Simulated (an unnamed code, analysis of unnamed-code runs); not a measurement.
**AlAs (F-43m): Al_i (6-fold void), q = +2**

Aim: the structure, spin and electronic states of Al_i (6-fold void) in AlAs (F-43m) with charge +2. The model is a cell of 54 host atoms with 1 Al put in.

Main program and level: unnamed code; plane-wave PAW DFT, PBE; relaxation and single points of a defect supercell at fixed charge in a uniform background.

## 1. Set-up

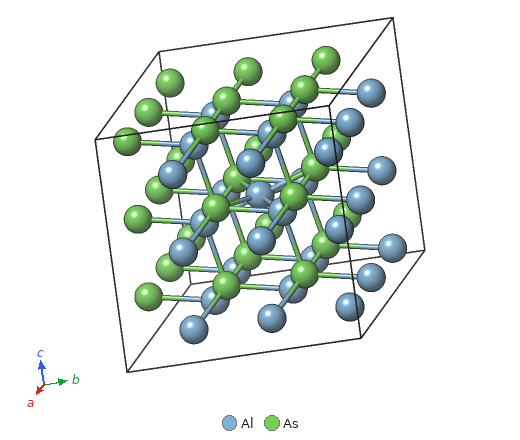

Start, viewed slightly off an axis; aluminium light blue, arsenic green. Bonds to atoms that aren't drawn are left out.

The cell holds 55 atoms: 28 Al and 27 As. Its edges and angles: a = 12.150 Å, b = 12.150 Å, c = 12.150 Å, α = 60.0°, β = 60.0°, γ = 60.0°. It derives from AlAs (space group F-43m). Nearest the centre at fractional (0.208, 0.208, 0.708): Al55 at 0.00 Å, As6 at 2.37 Å, Al23 at 2.37 Å, Al11 at 2.37 Å, As24 at 2.37 Å, As12 at 2.37 Å, Al29 at 2.37 Å, As22 at 3.72 Å. The cell carries charge +2.

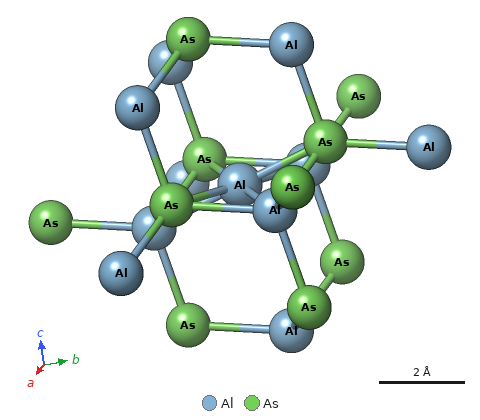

The atoms within 5 Å of the centre.

As a file:

```xyz
55
Lattice="0.0000 8.5915 8.5915 8.5915 0.0000 8.5915 8.5915 8.5915 0.0000" Properties=species:S:1:pos:R:3 pbc="T T T"
Al    0.0000    0.0000    0.0000
As    1.4319    1.4319    1.4319
Al    2.8638    2.8638    0.0000
As    4.2957    4.2957    1.4319
Al    5.7276    5.7276    0.0000
As    7.1596    7.1596    1.4319
Al    2.8638    0.0000    2.8638
As    4.2957    1.4319    4.2957
Al    5.7276    2.8638    2.8638
As    7.1596    4.2957    4.2957
Al    8.5915    5.7276    2.8638
As   10.0234    7.1596    4.2957
Al    5.7276    0.0000    5.7276
As    7.1596    1.4319    7.1596
Al    8.5915    2.8638    5.7276
As   10.0234    4.2957    7.1596
Al   11.4553    5.7276    5.7276
As   12.8872    7.1596    7.1596
Al    0.0000    2.8638    2.8638
As    1.4319    4.2957    4.2957
Al    2.8638    5.7276    2.8638
As    4.2957    7.1596    4.2957
Al    5.7276    8.5915    2.8638
As    7.1596   10.0234    4.2957
Al    2.8638    2.8638    5.7276
As    4.2957    4.2957    7.1596
Al    5.7276    5.7276    5.7276
As    7.1596    7.1596    7.1596
Al    8.5915    8.5915    5.7276
As   10.0234   10.0234    7.1596
Al    5.7276    2.8638    8.5915
As    7.1596    4.2957   10.0234
Al    8.5915    5.7276    8.5915
As   10.0234    7.1596   10.0234
Al   11.4553    8.5915    8.5915
As   12.8872   10.0234   10.0234
Al    0.0000    5.7276    5.7276
As    1.4319    7.1596    7.1596
Al    2.8638    8.5915    5.7276
As    4.2957   10.0234    7.1596
Al    5.7276   11.4553    5.7276
As    7.1596   12.8872    7.1596
Al    2.8638    5.7276    8.5915
As    4.2957    7.1596   10.0234
Al    5.7276    8.5915    8.5915
As    7.1596   10.0234   10.0234
Al    8.5915   11.4553    8.5915
As   10.0234   12.8872   10.0234
Al    5.7276    5.7276   11.4553
As    7.1596    7.1596   12.8872
Al    8.5915    8.5915   11.4553
As   10.0234   10.0234   12.8872
Al   11.4553   11.4553   11.4553
As   12.8872   12.8872   12.8872
Al    7.8755    7.8755    3.5798
```

Screening for the image-charge correction: ε∞ = 9.51, ε0 = 11.54, computed on the host (DFPT, PBEsol, on the r2SCAN cell), and a cell off the functional's own equilibrium shifts the ionic part.

The cell's shortest repeat is 12.2 Å.

Spin is on, and the cell's moment is fixed at 1 μB.

## 2. Relaxation, PBE

Random displacements of about 0.05 Å break the site symmetry at the start, so that the relaxation can reach a distorted minimum if there is one. Forces are taken at the zone centre alone. The cell holds 2 electrons fewer than the neutral one, with a uniform background that keeps it neutral on the whole. The electron count is odd, so at least one spin is unpaired; this run locks the moment at 1 μB.

File qp2_M1.relax_smeared/input.yaml:

```yaml
crystal:
  lattice:
    - [0.0, 2.86382453, 2.86382453]
    - [2.86382453, 0.0, 2.86382453]
    - [2.86382453, 2.86382453, 0.0]
  atoms:
    - { symbol: Al, position: [0.0, 0.0, 0.0] }
    - { symbol: As, position: [0.25, 0.25, 0.25] }
  supercell: [3, 3, 3]
  defects:
    - { interstitial: { symbol: Al, position: [0.208333, 0.208333, 0.708333] } }
total_charge: 2
basis:
  ecutwfc: 420
  xc_grid: 2
hamiltonian:
  xc: pbe
  pseudopotentials: { kind: paw, paw: { folder: soft_1 } }
kpoints:
  mp_grid: { grid: [1, 1, 1] }
magnetization:
  spin_polarized: true
  initial_magnetization: 1
  spin_locking: { lock_magnetization: hard }
scf:
  occupations: { method: fermi_dirac, width: 0.01 }
  max_iter: 100
output:
  forces: true
  charged_corrections: { epsilon: 9.51, static_epsilon: 11.54 }
relax:
  f_tol: 0.01
  max_steps: 80
  random_displacement: { amplitude: 0.05, seed: 253 }
checkpoint:
  write: "../qp2_M1.relax_smeared.run"
  compress: false
  write_wavefunctions: true
  write_every: 100000
```

Launch:

```console
$ dft run input.yaml --threads 4 --pin off --max-ram 11304MiB --backend cpu --events-out ev --progress --plain --runs-dir out
```

Numbers of over 12 decimals in the logs are rounded to 6 here.

What it wrote:

```text
[... repeated set-up lines and file paths are left out, and long positions are rounded to six places ...]
Engine: dft, aarch64-unknown-linux-gnu
Pseudopotentials: kind: paw
Pseudopotential: Al, paw, valence charge 3, recommended cutoff 420 eV (normal), soft_1/Al.paw
Pseudopotential: As, paw, valence charge 15, recommended cutoff 420 eV (normal), soft_1/As.paw
Functional definition: PBE
  parameter kappa = 0.804
  parameter beta = 0.066725
  exchange = pbe_x(kappa = kappa, mu = beta*pi^2/3)
  correlation = pbe_c(beta = beta)
Crystal: 55 atoms, lattice volume = 1268.332 Å³
Basis set: ecut = 420 eV, 24933 PW (Γ), exchange–correlation on 180×180×180 points (8 copies of the dense FFT grid, shifted against one another)
Bands: 299, of which v1, the nominal top of the filled ones, is band 244 counted from 1 (243 counted from 0)
Symmetry: 1 space group operations
k-points: 1
Non-local potential: Al, projectors of the file, l = 0: 2, l = 1: 2, l = 2: 1
Non-local potential: As, projectors of the file, l = 0: 2, l = 1: 2, l = 2: 3, l = 3: 1
PAW form: soft (Blöchl's): semilocal exchange-correlation on the pseudo side does not see the compensation charge
PAW one-centre angular grid: Al, 110 points (default); XC on 64 Gauss nodes
PAW one-centre angular grid: As, 590 points (default); XC on 64 Gauss nodes
Initial density: superposition of atomic densities (chi_scale 0.1, normalization cell)
Starting moments: Σ|m| = 1 μB on 55 of 55 sites
Initial wavefunctions: pseudopotential atomic-orbital guess
Functional: x = pbe(κ = 0.804, μ = 0.219515), c = pbe(β = 0.066725)
SCF iter   1: F=—  HF=-146200.971244 eV  |F-HF|=—  |Δ(HF+E_count)|=         —  Δρ=2.23e-2 (↑2.17e-2 ↓2.23e-2)  dr2=4.16e1  dr2_m=4.62e-2  M=1.000 μB ∫|m|=1.016 μB  β_m=0.30  ethr=3.10e-3  ⟨swp⟩=6.0  Hψ=2270  notcnv=0  defer=30
preconditioner: auto → Resta (q_TF=auto, 2.326 Å⁻¹)  ε∞=4.4  [insulator: Δε(μ)=0.611 eV  Ē_g=8.325 eV  σ=0.010 eV  W_gap=1.00  n_scr=282 (ndim 8)  ℏωp=15.4 eV  f_vac=0.000  D(μ)=0.00/eV (n_scr^D=0)  ε∞_Penn≈4.4]
spin=Collinear: Resta preconditioning applied to the charge; magnetization (m = ρ↑ − ρ↓) channel mixes plain (no charge-response kernel on spin).
SCF iter   2: F=—  HF=-146194.818992 eV  |F-HF|=—  |Δ(HF+E_count)|=    6.15e0  Δρ=1.63e-2 (↑1.59e-2 ↓1.63e-2)  dr2=2.07e1  dr2_m=2.46e-2  M=1.000 μB ∫|m|=1.026 μB  β_m=0.64  ethr=3.10e-3  ⟨swp⟩=2.0  Hψ=697  notcnv=0  defer=102
SCF iter   3: F=—  HF=-146189.370365 eV  |F-HF|=—  |Δ(HF+E_count)|=    5.45e0  Δρ=3.19e-3 (↑3.13e-3 ↓3.19e-3)  dr2=6.67e-1  dr2_m=4.28e-4  M=1.000 μB ∫|m|=1.100 μB  β_m=0.62  ethr=3.10e-3  ⟨swp⟩=3.0  Hψ=731  notcnv=0  defer=102
SCF iter   4: F=—  HF=-146189.305371 eV  |F-HF|=—  |Δ(HF+E_count)|=   6.50e-2  Δρ=1.45e-3 (↑1.44e-3 ↓1.45e-3)  dr2=1.28e-1  dr2_m=9.40e-5  M=1.000 μB ∫|m|=1.124 μB  β_m=0.77  ethr=1.37e-4  ⟨swp⟩=3.0  Hψ=1160  notcnv=0  defer=100
SCF iter   5: F=—  HF=-146189.392836 eV  |F-HF|=—  |Δ(HF+E_count)|=   8.75e-2  Δρ=3.38e-4 (↑3.38e-4 ↓3.38e-4)  dr2=9.41e-3  dr2_m=4.01e-6  M=1.000 μB ∫|m|=1.134 μB  β_m=0.89  ethr=2.63e-5  ⟨swp⟩=3.0  Hψ=724  notcnv=0  defer=100
SCF iter   6: F=—  HF=-146189.408164 eV  |F-HF|=—  |Δ(HF+E_count)|=   1.53e-2  Δρ=9.75e-5 (↑9.75e-5 ↓9.71e-5)  dr2=8.19e-4  dr2_m=2.05e-7  M=1.000 μB ∫|m|=1.135 μB  β_m=0.94  ethr=1.93e-6  ⟨swp⟩=3.0  Hψ=858  notcnv=0  defer=100
SCF iter   7: F=—  HF=-146189.409608 eV  |F-HF|=—  |Δ(HF+E_count)|=   1.44e-3  Δρ=3.20e-5 (↑3.20e-5 ↓3.01e-5)  dr2=1.09e-4  dr2_m=3.27e-7  M=1.000 μB ∫|m|=1.134 μB  β_m=0.87  ethr=1.68e-7  ⟨swp⟩=2.0  Hψ=1045  notcnv=0  defer=100
SCF iter   8: F=—  HF=-146189.409634 eV  |F-HF|=—  |Δ(HF+E_count)|=   2.60e-5  Δρ=9.39e-6 (↑9.27e-6 ↓9.39e-6)  dr2=6.37e-6  dr2_m=1.23e-8  M=1.000 μB ∫|m|=1.134 μB  β_m=0.81  ethr=2.23e-8  ⟨swp⟩=2.0  Hψ=985  notcnv=0  defer=100
SCF iter   9: F=-146189.409638 eV  HF=-146189.409637 eV  |F-HF|=6.35e-7  |Δ(HF+E_count)|=   2.95e-6  Δρ=3.20e-6 (↑3.13e-6 ↓3.20e-6)  dr2=1.10e-6  dr2_m=1.85e-9  M=1.000 μB ∫|m|=1.134 μB  ethr=5.13e-10  ⟨swp⟩=4.0  Hψ=2055  notcnv=0
SCF 1 converged in 9 iterations: F = -146189.409638 eV  dr2 = 1.10e-6
  greatest PAW one-centre occupation: 0.999 electrons in one spin orbital (limit 2), on the As atom at site 5 (counted from 0), in its partial waves of l = 2
relax step   1: F+E_penalty+E_count = -146189.40963768 eV  Δ(F+E_penalty+E_count) = +0.000e0 eV  max|allowed force component| = 3.427e0 eV/Å  Δτ_max = 0.0000 Å  (9 SCF iters, dr2 threshold 2.50e-6 eV, accepted)
[... the SCF cycles and remarks between the steps are left out from here to the last step ...]
relax step   2: F+E_penalty+E_count = -146191.29471577 eV  Δ(F+E_penalty+E_count) = -1.885e0 eV  max|allowed force component| = 6.855e-1 eV/Å  Δτ_max = 0.1958 Å  (7 SCF iters, dr2 threshold 1.00e-4 eV, accepted)
relax step   3: F+E_penalty+E_count = -146191.56427110 eV  Δ(F+E_penalty+E_count) = -2.696e-1 eV  max|allowed force component| = 5.970e-1 eV/Å  Δτ_max = 0.2000 Å  (6 SCF iters, dr2 threshold 2.94e-5 eV, accepted)
relax step   4: F+E_penalty+E_count = -146191.75084624 eV  Δ(F+E_penalty+E_count) = -1.866e-1 eV  max|allowed force component| = 3.979e-1 eV/Å  Δτ_max = 0.1961 Å  (6 SCF iters, dr2 threshold 2.23e-5 eV, accepted)
relax step   5: F+E_penalty+E_count = -146191.88417777 eV  Δ(F+E_penalty+E_count) = -1.333e-1 eV  max|allowed force component| = 2.466e-1 eV/Å  Δτ_max = 0.1952 Å  (5 SCF iters, dr2 threshold 7.04e-5 eV, accepted)
relax step   6: F+E_penalty+E_count = -146191.98175962 eV  Δ(F+E_penalty+E_count) = -9.758e-2 eV  max|allowed force component| = 1.263e-1 eV/Å  Δτ_max = 0.2000 Å  (6 SCF iters, dr2 threshold 2.33e-5 eV, accepted)
relax step   7: F+E_penalty+E_count = -146192.01815897 eV  Δ(F+E_penalty+E_count) = -3.640e-2 eV  max|allowed force component| = 3.904e-2 eV/Å  Δτ_max = 0.2000 Å  (7 SCF iters, dr2 threshold 4.19e-6 eV, accepted)
relax step   8: F+E_penalty+E_count = -146192.01940737 eV  Δ(F+E_penalty+E_count) = -1.248e-3 eV  max|allowed force component| = 1.014e-2 eV/Å  Δτ_max = 0.0235 Å  (7 SCF iters, dr2 threshold 1.46e-7 eV, accepted)
SCF iter   1: F=—  HF=-146192.019633 eV  |F-HF|=—  |Δ(HF+E_count)|=         —  Δρ=2.17e-4 (↑1.74e-4 ↓2.17e-4)  dr2=2.31e-3  dr2_m=4.02e-5  M=1.000 μB ∫|m|=1.114 μB  β_m=0.30  ethr=3.46e-6  ⟨swp⟩=6.0  Hψ=1409  notcnv=0  defer=92
SCF iter   2: F=—  HF=-146192.019433 eV  |F-HF|=—  |Δ(HF+E_count)|=   2.00e-4  Δρ=1.56e-4 (↑1.27e-4 ↓1.56e-4)  dr2=1.14e-3  dr2_m=2.11e-5  M=1.000 μB ∫|m|=1.114 μB  β_m=0.65  ethr=4.73e-7  ⟨swp⟩=1.0  Hψ=688  notcnv=0  defer=92
SCF iter   3: F=—  HF=-146192.019289 eV  |F-HF|=—  |Δ(HF+E_count)|=   1.44e-4  Δρ=2.32e-5 (↑2.07e-5 ↓2.32e-5)  dr2=2.22e-5  dr2_m=4.79e-7  M=1.000 μB ∫|m|=1.114 μB  β_m=0.79  ethr=2.33e-7  ⟨swp⟩=2.0  Hψ=948  notcnv=0  defer=92
SCF iter   4: F=—  HF=-146192.019601 eV  |F-HF|=—  |Δ(HF+E_count)|=   3.11e-4  Δρ=6.12e-6 (↑5.03e-6 ↓6.12e-6)  dr2=2.02e-6  dr2_m=4.31e-8  M=1.000 μB ∫|m|=1.114 μB  β_m=0.72  ethr=4.56e-9  ⟨swp⟩=2.0  Hψ=994  notcnv=0  defer=92
SCF iter   5: F=—  HF=-146192.019600 eV  |F-HF|=—  |Δ(HF+E_count)|=   6.51e-7  Δρ=2.42e-6 (↑2.02e-6 ↓2.42e-6)  dr2=3.01e-7  dr2_m=1.08e-8  M=1.000 μB ∫|m|=1.114 μB  β_m=0.76  ethr=4.16e-10  ⟨swp⟩=2.0  Hψ=993  notcnv=0  defer=92
iter 6 did not close the SCF: its close was put off for a magnetic moment that had not settled (scf_convergence_deferred on its scf_iter line)
SCF iter   6: F=-146192.019600 eV  HF=-146192.019600 eV  |F-HF|=4.89e-8  |Δ(HF+E_count)|=   1.95e-7  Δρ=1.07e-6 (↑1.07e-6 ↓1.03e-6)  dr2=5.79e-8  dr2_m=1.66e-9  M=1.000 μB ∫|m|=1.114 μB  β_m=0.88  ethr=2.05e-11  ⟨swp⟩=4.0  Hψ=2041  notcnv=0
SCF iter   7: F=-146192.019600 eV  HF=-146192.019600 eV  |F-HF|=1.37e-9  |Δ(HF+E_count)|=   6.39e-8  Δρ=2.20e-7 (↑2.20e-7 ↓2.19e-7)  dr2=5.34e-9  dr2_m=2.44e-11  M=1.000 μB ∫|m|=1.114 μB  ethr=1.19e-11  ⟨swp⟩=2.0  Hψ=1600  notcnv=0
SCF 9 converged in 7 iterations: F = -146192.019600 eV  dr2 = 5.34e-9
relax step   9: F+E_penalty+E_count = -146192.01960026 eV  Δ(F+E_penalty+E_count) = -1.929e-4 eV  max|allowed force component| = 6.427e-3 eV/Å  Δτ_max = 0.0149 Å  (7 SCF iters, accepted)
NSCF: frozen V_eff on 1 k-points
the band table was solved once a step of the walk had ended and its energy, with any forces and stress, was formed, with the checks that follow a solve (2355 applications of the Hamiltonian). They found nothing against the state; [...]
SCF converged after 7 iterations
Stability checked in part: among states of this total moment the steps that led to this state did not find it unstable. No probe was made; neither looks for a lower state of another moment (fixed_total_moment; see scf.lower_state_search)
Magnetization: 1.0000 μB (244.0000 up, 243.0000 down)
Absolute magnetization: 1.1178 μB (∫|ρ↑−ρ↓|, with the PAW one-centre terms)
Spin contamination: 0.0020 ħ² per cell (⟨S²⟩ above its minimum at these occupations)
Per-site moments (μB) at R_I (Å): [(0.00792937, 1.014783), (0.000469577, 1.014751), (0.00260505, 1.018003), [... 52 left out ...]
Free energy (F): -146192.019600 eV
Harris-Foulkes:  -146192.019600 eV  (|F-HF|=1.37e-9)
Internal energy: -146192.019517 eV  (E = F + TS)
E sigma→0 (E₀):  -146192.019559 eV
Entropy (-TS):   -0.000083 eV (-0.002 meV/atom)
Fermi energy:    6.057058 (↑ 6.797920, ↓ 6.054754) eV
--- Per-component energies (eV) ---
  E_band       = -7331.927446
  E_kinetic    = 3279.575166
  E_local      = -64980.438058  (includes V_loc(G=0)·N_el)
  E_nonlocal   = -10344.482828
  E_hartree    = 35321.774119
  E_xc         = -2941.364104
  E_vxc        = -2789.309020  (∫ρ·V_xc dr)
  E_paw        = -67512.397588  (= ΣΔE_a)
  E_vpaw       = -3140.820238  (= ΣTr[D̂ρ^β])
  E_aug_tail   = -0.000178  (compensation charges beyond the density's cutoff)
  E_ewald      = -39014.686046
  E_smearing   = -0.000083  (= −TS)
  E_closure    = -0.000000  (closes the sum)
  E_deformation_potential = 24.881797  (in the stress; not in F)
  Σ components = -146192.019600   (vs F -146192.019600, Δ=0.00e0)
--- Forces (eV/Å), atoms counted from 1 ---
  atom   1  Al     0.00263147     0.00267756    -0.00111332
  atom   2  As    -0.00065452    -0.00049275     0.00065204
  [... 3 atoms left out ...]
  atom   6  As     0.00036642     0.00079812     0.00325277
  [... 3 atoms left out ...]
  atom  10  As     0.00150780     0.00473161    -0.00186572
  atom  11  Al     0.00208572    -0.00279594    -0.00246696
  atom  12  As    -0.00364806     0.00165688     0.00002078
  [... 9 atoms left out ...]
  atom  22  As     0.00360078     0.00149244    -0.00227302
  atom  23  Al    -0.00353516     0.00161071    -0.00210991
  atom  24  As     0.00152663    -0.00572750    -0.00120480
  [... 4 atoms left out ...]
  atom  29  Al     0.00215241     0.00162001     0.00371872
  [... 25 atoms left out ...]
  atom  55  Al     0.00025203     0.00089994    -0.00029099
  max |Σ_I F_I| component: 3.14e-6 eV/Å
--- Charged-cell corrections in eV (Makov–Payne, q = +2.000 e, ε = 11.540) ---
  F (periodic)     = -146192.019600  (uncorrected; the corrections below are reported, never added to it)
  E_corr1          = +0.665893  (monopole, q²α_M/2εL)
  F Makov-Payne    = -146191.353707  (F + E_corr1; no measured alignment; for a localised charge, not one spread in a band: unchecked)
  no potential alignment in this run, which stands beside a crystal: run the host's input off dft write-host-input, and read the two finished runs by dft place-levels (neither reads a slab, a wire or a sheet, whose cell leaves a vacuum)
--- Band table (eV) ---
  k-point 0 ↑: bands = ["-28.6611", "-28.6598", "-28.6594", "-28.6585", [... 291 left out ...] "11.3479", "12.0072", "12.0077", "12.0149"]
  k-point 0 ↓: bands = ["-28.6563", "-28.6550", "-28.6548", "-28.6545", [... 291 left out ...] "11.4462", "12.0176", "12.0180", "12.0267"]
--- Relaxed structure (9 steps of the walk, 9 accepted, 0 SCFs on fresh bases) ---
  F+E_penalty+E_count = -146192.01960026 eV   max|allowed force component| = 6.427e-3 eV/Å
  atoms:
    - { symbol: Al, position: [-0.001337, -0.002032, 0.005637] }
    - { symbol: As, position: [0.081960, 0.081207, 0.087075] }
    [... 3 atoms left out ...]
    - { symbol: As, position: [0.085190, 0.084545, 0.749640] }
    [... 3 atoms left out ...]
    - { symbol: As, position: [0.082627, 0.413050, 0.422747] }
    - { symbol: Al, position: [-0.020595, 0.338505, 0.675033] }
    - { symbol: As, position: [0.085235, 0.412087, 0.749633] }
    [... 9 atoms left out ...]
    - { symbol: As, position: [0.413736, 0.081970, 0.422750] }
    - { symbol: Al, position: [0.339192, -0.021198, 0.675049] }
    - { symbol: As, position: [0.412884, 0.084491, 0.749689] }
    [... 4 atoms left out ...]
    - { symbol: Al, position: [0.339246, 0.338453, 0.675158] }
    [... 25 atoms left out ...]
    - { symbol: Al, position: [0.247173, 0.246583, 0.591359] }
```

The job ended after 3.5 min (4 threads of Arm Neoverse V2, shared host; peak memory 2.5 GiB; 9.9 min of CPU time).

Step by step:

| step | energy less that of the first step (eV) | largest force component (eV/Å) |
| --- | --- | --- |
| 1 | 0.0000 | 3.4267 |
| 2 | -1.8851 | 0.6855 |
| 3 | -2.1546 | 0.5970 |
| 4 | -2.3412 | 0.3979 |
| 5 | -2.4745 | 0.2466 |
| 6 | -2.5721 | 0.1263 |
| 7 | -2.6085 | 0.0390 |
| 8 | -2.6098 | 0.0101 |
| 9 | -2.6100 | 0.0064 |

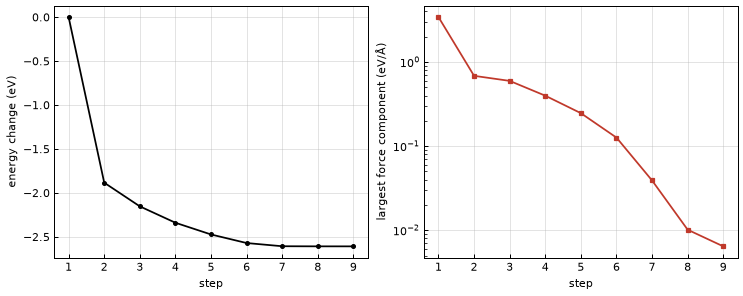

Energy and largest force along the relaxation.

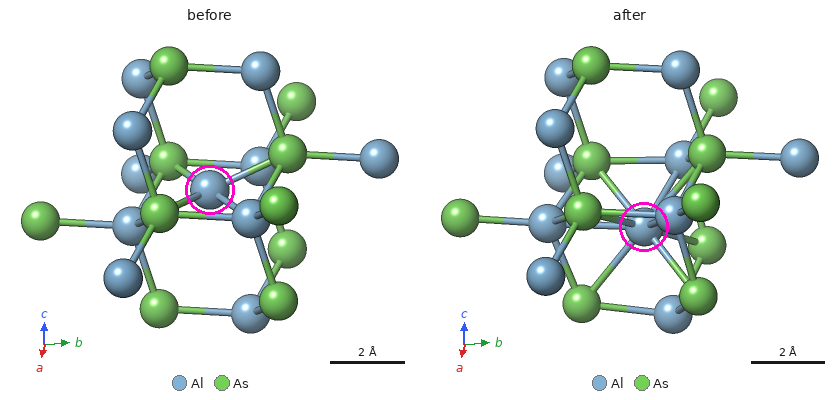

Before and after: the atoms that start within 5 Å of the centre. Al55, which moves most, is ringed if it is among them.

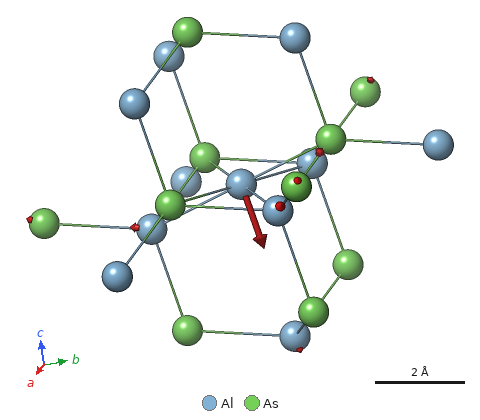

Displacements in the relaxation from the typed sites near the centre, exaggerated, the mean shift taken out; the longest in the cell stands for 1.17 Å.

The atoms that moved most (Å, from the sites as typed, ahead of the random displacement, the mean shift of all atoms taken out):

| atom | dx | dy | dz | length |
| --- | --- | --- | --- | --- |
| Al55 | -0.673 | -0.674 | 0.675 | 1.168 |
| Al29 | 0.120 | 0.121 | 0.108 | 0.201 |
| Al11 | 0.119 | -0.108 | -0.120 | 0.201 |
| Al23 | -0.107 | 0.119 | -0.119 | 0.200 |
| As30 | 0.084 | 0.084 | 0.050 | 0.129 |
| As48 | 0.083 | -0.050 | -0.083 | 0.128 |
| As36 | -0.049 | 0.083 | -0.083 | 0.127 |
| Al27 | -0.064 | -0.065 | 0.064 | 0.111 |

The largest force component ends at 0.0064 eV/Å, within the tolerance of 0.01 eV/Å. The energy fell by 2.61 eV, counted from the randomly displaced start.

Neighbours of Al55 at the end:

| atom | distance (Å) |
| --- | --- |
| Al29 | 2.657 |
| Al11 | 2.657 |
| Al23 | 2.657 |
| Al27 | 2.664 |
| As12 | 2.782 |
| As6 | 2.784 |
| As24 | 2.784 |
| As28 | 2.860 |
| As10 | 2.862 |
| As22 | 2.863 |

(Part 1 of 2 ends here.)

[Logs are printed without paths, hosts, clocks, repeated set-up lines and the standing remarks that a program may print on its own settings, such as how far it seeks lower states.]

[Hosts, paths, dates, database ids (printed as entryN), source tags and the programs' standing remarks are cut or masked in the printed files.]

[A defect's name tells the site on which it was built; relaxed atoms can leave that site.]

[For some hosts the program warned that the k-mesh of the response run may be too coarse for force constants and the static dielectric constant; such warnings are not shown here.]
